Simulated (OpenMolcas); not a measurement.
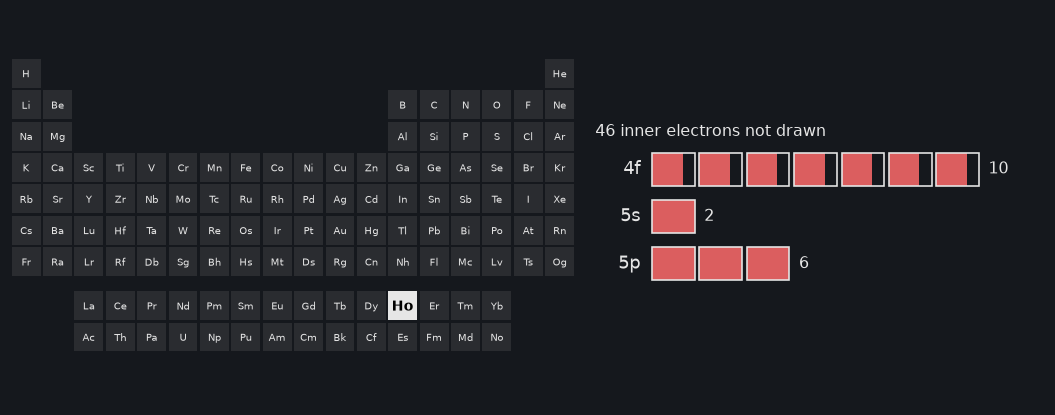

**Figure 1.** Left, the place of holmium in the periodic table; right, the outer shells of the leading configuration of the lowest level: a box for each of the 2l + 1 orbitals, shaded by the share of the shell that is filled, with the electron count at the right.

Multiconfigurational calculation for Ho³⁺ (part 1 of 2)

System: Ho³⁺, among 6 point charges of −0.5 e at 2.22 Å, trigonal antiprism (D3d), axial distortion 1.12, whose field is part of the energies.
Method: state-averaged CASSCF, active space 10 electrons in the shell 4f, basis ANO-RCC-VDZP, DKH2 scalar Hamiltonian, spin-orbit coupling by RASSI with atomic mean-field integrals (OpenMolcas).

**Input file**
```
&GATEWAY
Coord
1

Ho 0.0 0.0 0.0
Basis=ANO-RCC-VDZP
Group=XYZ
NoMove
AngMom=0.0 0.0 0.0
AMFI
XField
3 Angstrom 0
0.000000 1.947337 1.065964 -0.500000
1.686443 -0.973668 1.065964 -0.500000
1.686443 0.973668 -1.065964 -0.500000
&SEWARD
&RASSCF
FileOrb=start.orb
Symmetry=1
Spin=5
nActEl=10 0 0
Inactive=15 12
Ras2=0 7
CIRoot=35 35 1
SDav=35
CIMx=300
Iter=120 100
PrWF=0.3
OrbListing=Nothing
MaxOrb=0
>>> COPY $Project.JobIph JOB001
&RASSCF
FileOrb=start.orb
Symmetry=1
Spin=3
nActEl=10 0 0
Inactive=15 12
Ras2=0 7
CIRoot=162 162 1
SDav=210
CIMx=300
Iter=120 100
PrWF=0.3
OrbListing=Nothing
MaxOrb=0
CIOnly
>>> COPY $Project.JobIph JOB002
&RASSCF
FileOrb=start.orb
Symmetry=1
Spin=1
nActEl=10 0 0
Inactive=15 12
Ras2=0 7
CIRoot=162 162 1
SDav=196
CIMx=300
Iter=120 100
PrWF=0.3
OrbListing=Nothing
MaxOrb=0
CIOnly
>>> COPY $Project.JobIph JOB003
&RASSI
NrOfJobIphs=3 30 106 31
1 2 3 4 5 6 7 8 9 10 11 12 13 14 15 16 17 18 19 20 21 22 23 24 25 26 27
28 29 30
1 2 3 4 5 6 7 8 9 10 11 12 13 14 15 16 17 18 19 20 21 22 23 24 25 26 27
28 29 30 31 32 33 34 35 36 37 38 39 40 41 42 43 44 45 46 47 48 49 50 51
52 53 54 55 56 57 58 59 60 61 62 63 64 65 66 67 68 69 70 71 72 73 74 75
76 77 78 79 80 81 82 83 84 85 86 87 88 89 90 91 92 93 94 95 96 97 98 99
100 101 102 103 104 105 106
1 2 3 4 5 6 7 8 9 10 11 12 13 14 15 16 17 18 19 20 21 22 23 24 25 26 27
28 29 30 31
IphNames
JOB001
JOB002
JOB003
EJob
SpinOrbit
DIPRint=1.0
SOCoupling=1000.0
Subsets=2
Property=9
'ANGMOM' 1 'ANGMOM' 2 'ANGMOM' 3 'MLTPL  1' 1 'MLTPL  1' 2 'MLTPL  1' 3
'AMFI' 1 'AMFI' 2 'AMFI' 3
SOProperty=3
'ANGMOM' 1 'ANGMOM' 2 'ANGMOM' 3
```

The file start.orb holds starting orbitals from an earlier step. A driver script formed the levels outside the program, from RASSI's spin-orbit matrix and the active-space energies, averaged over the components of each term or state.

Hardware: 1 CPU thread, shared host.

Run as:
```bash
OMP_NUM_THREADS=1 MOLCAS_MEM=2252 MOLCAS_PROJECT=a pymolcas a.inp > a.log  # once for each step of the input, in one work folder
```

**The program's output (extracts)**
```
--- SEWARD ---
Basis set label: HO.ANO-RCC...7S6P4D2F1G.

      Electronic valence basis set:
      ------------------
      Associated Effective Charge  67.000000 au
      Associated Actual Charge     67.000000 au
      Nuclear Model: Point charge

      Shell  nPrim  nBasis  Cartesian Spherical Contaminant
         s      25       7        X
         p      22       6        X
         d      15       4                 X
         f      11       2                 X
         g       4       1                 X
                  Relativistic Douglas-Kroll-Hess integrals:
                    - DKH order of Hamiltonian: 2
                    - DKH order of Properties : 0
                  Atomic mean-field integrals
--- RASSCF ---
Wave function specifications:
      -----------------------------

      Number of closed shell electrons          54
      Number of electrons in active shells      10
      Max number of holes in RAS1 space          0
      Max nr of electrons in RAS3 space          0
      Number of inactive orbitals               27
      Number of active orbitals                  7
      Number of secondary orbitals              34
      Spin quantum number                      2.0
      State symmetry                             1
Orbital specifications:
      -----------------------

      Symmetry species                           1   2
                                                ag  au
      Frozen orbitals                            0   0
      Inactive orbitals                         15  12
      Active orbitals                            0   7
      RAS1 orbitals                              0   0
      RAS2 orbitals                              0   7
      RAS3 orbitals                              0   0
      Secondary orbitals                        21  13
      Deleted orbitals                           0   0
      Number of basis functions                 36  32
      Number of CSFs                            35
      Number of root(s) required                35
      Iter CI   SX   CI       RASSCF       Energy    max ROT     max BLB   max BLB  Level Ln srch  Step   QN
          iter iter root      energy       change     param      element    value   shift minimum  type update
 Nr of preliminary CI iterations:   1
      Total energies have been shifted. Add               -12000.00 au
        1   1    7    0  -605.48471135    0.00E+00  -6.74E-02   13  26 2  3.18E-01*  0.00   0.00    SX    NO
        2   1    8    0  -605.52679122   -4.21E-02*  7.23E-02   16  29 2 -3.02E-01*  0.00   0.00    SX    NO
        3   1    8    0  -605.51680001    9.99E-03*  7.09E-02   16  29 2  3.27E-01*  0.00   0.00    SX    NO
        4   1    8    0  -605.52687367   -1.01E-02*  7.14E-02   16  29 2 -2.98E-01*  0.00   0.00    SX    NO
        5   1    8    0  -605.51574790    1.11E-02*  2.22E-02   16  29 2  3.30E-01*  0.00   0.49    LS   YES
        6   1    7    0  -605.61114227   -9.54E-02*  2.56E-02   16  29 2  1.27E-01*  0.00   1.64    SX   YES
        7   1    8    0  -605.61764762   -6.51E-03*  2.09E-02   16  29 2 -9.68E-02*  0.00   0.56    SX   YES
        8   1    7    0  -605.62007009   -2.42E-03*  1.84E-02   16  29 2  8.64E-02*  0.00   0.53    SX   YES
        9   1    8    0  -605.62182023   -1.75E-03*  1.66E-02   16  29 2 -7.50E-02*  0.00   0.53    SX   YES
       10   1    7    0  -605.62265890   -8.39E-04*  1.54E-02   16  29 2  7.07E-02*  0.00   0.52    SX   YES
        ...
       26   1    7    0  -605.62556767    6.54E-06*  7.61E-03   16  29 2  4.73E-02*  0.00   0.50    SX   YES
       27   1    7    0  -605.62753099   -1.96E-03*  2.24E-03   16  29 2 -1.96E-02*  0.00   0.70    QN   YES
       28   1    5    0  -605.62794687   -4.16E-04*  1.11E-05   12  25 2  7.31E-05   0.00   1.00    QN   YES
       29   1    4    0  -605.62794687   -4.66E-09  -1.42E-06   12  25 2  7.06E-06   0.00   1.12    QN   YES
      Convergence after 29 iterations
       30   1    4    0  -605.62794687   -7.28E-11  -1.42E-06   16  22 2  2.15E-07   0.00   1.12    QN   YES
      Natural orbitals and occupation numbers for root  1
      sym 2:   1.664946   1.252062   1.796277   1.197660   1.664944   1.252067   1.172043
      Natural orbitals and occupation numbers for root  2
      sym 2:   1.198021   1.087040   1.797289   1.347205   1.587375   1.642672   1.340398
      Natural orbitals and occupation numbers for root  3
      sym 2:   1.796786   1.624700   1.426391   1.337698   1.562965   1.064872   1.186588
::    RASSCF root number  1 Total energy: -12605.70931527
::    RASSCF root number  2 Total energy: -12605.70927707
::    RASSCF root number  3 Total energy: -12605.70927707
::    RASSCF root number  4 Total energy: -12605.70925398
::    RASSCF root number  5 Total energy: -12605.70923973
::    RASSCF root number  6 Total energy: -12605.70923973
::    RASSCF root number  7 Total energy: -12605.70889872
::    RASSCF root number  8 Total energy: -12605.70883595
::    RASSCF root number  9 Total energy: -12605.70883595
::    RASSCF root number 10 Total energy: -12605.70858349
::    RASSCF root number 11 Total energy: -12605.70858349
::    RASSCF root number 12 Total energy: -12605.70836650
::    RASSCF root number 13 Total energy: -12605.70836447
::    RASSCF root number 14 Total energy: -12605.62874679
::    RASSCF root number 15 Total energy: -12605.62861000
::    RASSCF root number 16 Total energy: -12605.62810009
::    RASSCF root number 17 Total energy: -12605.62810009
::    RASSCF root number 18 Total energy: -12605.62796764
::    RASSCF root number 19 Total energy: -12605.62747859
::    RASSCF root number 20 Total energy: -12605.62747859
::    RASSCF root number 21 Total energy: -12605.62727454
::    RASSCF root number 22 Total energy: -12605.58221382
::    RASSCF root number 23 Total energy: -12605.58221382
::    RASSCF root number 24 Total energy: -12605.58207338
::    RASSCF root number 25 Total energy: -12605.58164268
::    RASSCF root number 26 Total energy: -12605.58164267
::    RASSCF root number 27 Total energy: -12605.58146222
::    RASSCF root number 28 Total energy: -12605.58132737
::    RASSCF root number 29 Total energy: -12605.58132737
::    RASSCF root number 30 Total energy: -12605.58102595
--- RASSCF ---
Wave function specifications:
      -----------------------------

      Number of closed shell electrons          54
      Number of electrons in active shells      10
      Max number of holes in RAS1 space          0
      Max nr of electrons in RAS3 space          0
      Number of inactive orbitals               27
      Number of active orbitals                  7
      Number of secondary orbitals              34
      Spin quantum number                      1.0
      State symmetry                             1
Orbital specifications:
      -----------------------

      Symmetry species                           1   2
                                                ag  au
      Frozen orbitals                            0   0
      Inactive orbitals                         15  12
      Active orbitals                            0   7
      RAS1 orbitals                              0   0
      RAS2 orbitals                              0   7
      RAS3 orbitals                              0   0
      Secondary orbitals                        21  13
      Deleted orbitals                           0   0
      Number of basis functions                 36  32
      Number of CSFs                           210
      Number of root(s) required               162
      Iter CI   SX   CI       RASSCF       Energy    max ROT     max BLB   max BLB  Level Ln srch  Step   QN
          iter iter root      energy       change     param      element    value   shift minimum  type update
 Nr of preliminary CI iterations:   1
        1   1    0    0-12605.51793621    0.00E+00   0.00E+00   17  30 2 -1.07E-02*  0.00   0.00    SX    NO
      Natural orbitals and occupation numbers for root  1
      sym 2:   1.396411   1.416339   1.416342   1.429506   1.469671   1.469865   1.401867
      Natural orbitals and occupation numbers for root  2
      sym 2:   1.396411   1.416344   1.416337   1.429506   1.469865   1.469671   1.401867
      Natural orbitals and occupation numbers for root  3
      sym 2:   1.404194   1.440909   1.408972   1.482701   1.408972   1.440909   1.413344
::    RASSCF root number  1 Total energy: -12605.61257241
::    RASSCF root number  2 Total energy: -12605.61257241
::    RASSCF root number  3 Total energy: -12605.61253897
::    RASSCF root number  4 Total energy: -12605.61253883
::    RASSCF root number  5 Total energy: -12605.61252342
::    RASSCF root number  6 Total energy: -12605.61252342
::    RASSCF root number  7 Total energy: -12605.61250048
::    RASSCF root number  8 Total energy: -12605.61250048
::    RASSCF root number  9 Total energy: -12605.61246690
::    RASSCF root number 10 Total energy: -12605.61246152
::    RASSCF root number 11 Total energy: -12605.61242699
::    RASSCF root number 12 Total energy: -12605.61242699
::    RASSCF root number 13 Total energy: -12605.61239940
::    RASSCF root number 14 Total energy: -12605.61239940
::    RASSCF root number 15 Total energy: -12605.61238920
::    RASSCF root number 16 Total energy: -12605.58599602
::    RASSCF root number 17 Total energy: -12605.58595591
::    RASSCF root number 18 Total energy: -12605.58595591
::    RASSCF root number 19 Total energy: -12605.58585439
::    RASSCF root number 20 Total energy: -12605.58585439
::    RASSCF root number 21 Total energy: -12605.58575300
::    RASSCF root number 22 Total energy: -12605.58558232
::    RASSCF root number 23 Total energy: -12605.58538954
::    RASSCF root number 24 Total energy: -12605.58538954
::    RASSCF root number 25 Total energy: -12605.58495881
::    RASSCF root number 26 Total energy: -12605.58495881
::    RASSCF root number 27 Total energy: -12605.57558993
::    RASSCF root number 28 Total energy: -12605.57558993
::    RASSCF root number 29 Total energy: -12605.57557591
::    RASSCF root number 30 Total energy: -12605.57552889
--- RASSCF ---
Wave function specifications:
      -----------------------------

      Number of closed shell electrons          54
      Number of electrons in active shells      10
      Max number of holes in RAS1 space          0
      Max nr of electrons in RAS3 space          0
      Number of inactive orbitals               27
      Number of active orbitals                  7
      Number of secondary orbitals              34
      Spin quantum number                      0.0
      State symmetry                             1
Orbital specifications:
      -----------------------

      Symmetry species                           1   2
                                                ag  au
      Frozen orbitals                            0   0
      Inactive orbitals                         15  12
      Active orbitals                            0   7
      RAS1 orbitals                              0   0
      RAS2 orbitals                              0   7
      RAS3 orbitals                              0   0
      Secondary orbitals                        21  13
      Deleted orbitals                           0   0
      Number of basis functions                 36  32
      Number of CSFs                           196
      Number of root(s) required               162
      Iter CI   SX   CI       RASSCF       Energy    max ROT     max BLB   max BLB  Level Ln srch  Step   QN
          iter iter root      energy       change     param      element    value   shift minimum  type update
 Nr of preliminary CI iterations:   1
        1   1    0    0-12605.43635427    0.00E+00   0.00E+00   17  30 2 -1.83E-02*  0.00   0.00    SX    NO
      Natural orbitals and occupation numbers for root  1
      sym 2:   1.217537   1.489495   1.357863   1.863090   1.357864   1.489167   1.224984
      Natural orbitals and occupation numbers for root  2
      sym 2:   1.217537   1.489167   1.357864   1.863090   1.357863   1.489495   1.224984
      Natural orbitals and occupation numbers for root  3
      sym 2:   1.313670   1.307035   1.819350   1.106023   1.818538   1.307014   1.328371
::    RASSCF root number  1 Total energy: -12605.55426205
::    RASSCF root number  2 Total energy: -12605.55426205
::    RASSCF root number  3 Total energy: -12605.55405735
::    RASSCF root number  4 Total energy: -12605.55405735
::    RASSCF root number  5 Total energy: -12605.55375971
::    RASSCF root number  6 Total energy: -12605.55375656
::    RASSCF root number  7 Total energy: -12605.55349364
::    RASSCF root number  8 Total energy: -12605.55349364
::    RASSCF root number  9 Total energy: -12605.55331787
::    RASSCF root number 10 Total energy: -12605.55331787
::    RASSCF root number 11 Total energy: -12605.55325248
::    RASSCF root number 12 Total energy: -12605.55312323
::    RASSCF root number 13 Total energy: -12605.55311048
::    RASSCF root number 14 Total energy: -12605.55311047
::    RASSCF root number 15 Total energy: -12605.55309405
::    RASSCF root number 16 Total energy: -12605.55309405
::    RASSCF root number 17 Total energy: -12605.55308772
::    RASSCF root number 18 Total energy: -12605.53612867
::    RASSCF root number 19 Total energy: -12605.53607995
::    RASSCF root number 20 Total energy: -12605.53607995
::    RASSCF root number 21 Total energy: -12605.53565726
::    RASSCF root number 22 Total energy: -12605.53565726
::    RASSCF root number 23 Total energy: -12605.52309252
::    RASSCF root number 24 Total energy: -12605.52291528
::    RASSCF root number 25 Total energy: -12605.52291527
::    RASSCF root number 26 Total energy: -12605.52259513
::    RASSCF root number 27 Total energy: -12605.52259513
::    RASSCF root number 28 Total energy: -12605.52235355
::    RASSCF root number 29 Total energy: -12605.52210229
::    RASSCF root number 30 Total energy: -12605.52141102
```

(Continued in part 2.) Outcome of the run: converged.

Timing: the OpenMolcas run behind this took 64 s of wall time on one thread (processor not recorded).
